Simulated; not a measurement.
# SiO2 (Cristobalite, P4_12_12): energy less the reference against strain, fitted and tested on a withheld row

The database entry behind the starting cell lists a temperature of 340 K, so it need not match the best structure at ambient conditions.

System: SiO2 (Cristobalite, P4_12_12), 8 O and 4 Si in the cell. From the study “SiO2 (Cristobalite, P4_12_12): modes against biaxial strain in the (001) plane, that of a and b”.

Method: DFT LDA, scalar-relativistic, plane waves, PAW; PAW set soft_1. Settings shared by all rows: cutoff 420 eV, 4×4×4 k-mesh. The PAW files were made for PBE; the program adapts parts of them to the functional of the run, but their partial waves stay those of PBE, an approximation that was not tested in this session. Only the zone centre was solved, so an instability at another wavevector cannot show here.

Stress is positive in compression; energies are extrapolated to zero smearing, and E0 is that at rest; the axis is the normal of the plane; the edges not held and the atoms are relaxed in each cell.

Results; the value marked ? is withheld:

```
strain (%)  energy less the reference (meV/atom)
        -4                                 7.258
        -3                                 3.925
        -2                                 1.666
        -1                                 0.402
         0                                 0.000
         1                                 0.386
         2                                 1.551
         3                                 3.496
         4                                     ?
```

Choose a law, fit it, and give the withheld energy less the reference (strain = 4 %).

**Law.** Counted from rest, the energy starts with the square of the strain, and a cubic term holds the first anharmonic part. In symbols, E = c2 x² + c3 x³, x in %, with energy less the reference in meV/atom.

**Fit.** Least squares on 7 rows gives c2 = 0.41355 and c3 = -0.0094222.

```
strain (%)  computed     fit  computed − fit
        -4     7.258  7.2198          0.0382
        -3     3.925  3.9763         -0.0513
        -2     1.666  1.7296         -0.0636
        -1     0.402  0.4230         -0.0210
         1     0.386  0.4041         -0.0181
         2     1.551  1.5788         -0.0278
         3     3.496  3.4676          0.0284
```

The cubic term is negative, so stretching costs less than compression of the same size.

**Prediction.** At strain = 4 % the law predicts 6.0138 meV/atom. The computed value is 6.116 meV/atom, 0.1022 above the prediction. The row lies beyond the fitted rows, so this is an extrapolation. The miss is 2.6 times the rms residual of the fit, 0.0387.

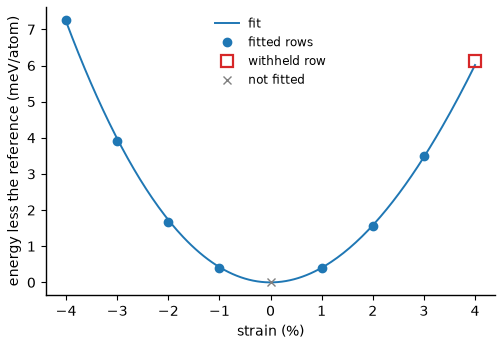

The rows, the fitted law and the withheld row.

Measured cost of this study's runs, whether or not they are used above (LDA, SiO2, 12 atoms, k-mesh 4×4×4, cutoff 420 eV), all on 8 threads of Arm Neoverse N1, shared host:

| run | runs | wall time |
| --- | --- | --- |
| cell relaxation | 10 | 22 to 39 s each |
| DFPT phonons | 9 | 67 to 78 s each |

[Logs are printed without paths, hosts, clocks, repeated set-up lines and the standing remarks that a program may print on its own settings, such as how far it seeks lower states.]

[Hosts, paths, dates, database ids (printed as entryN), source tags and the programs' standing remarks are cut or masked in the printed files.]
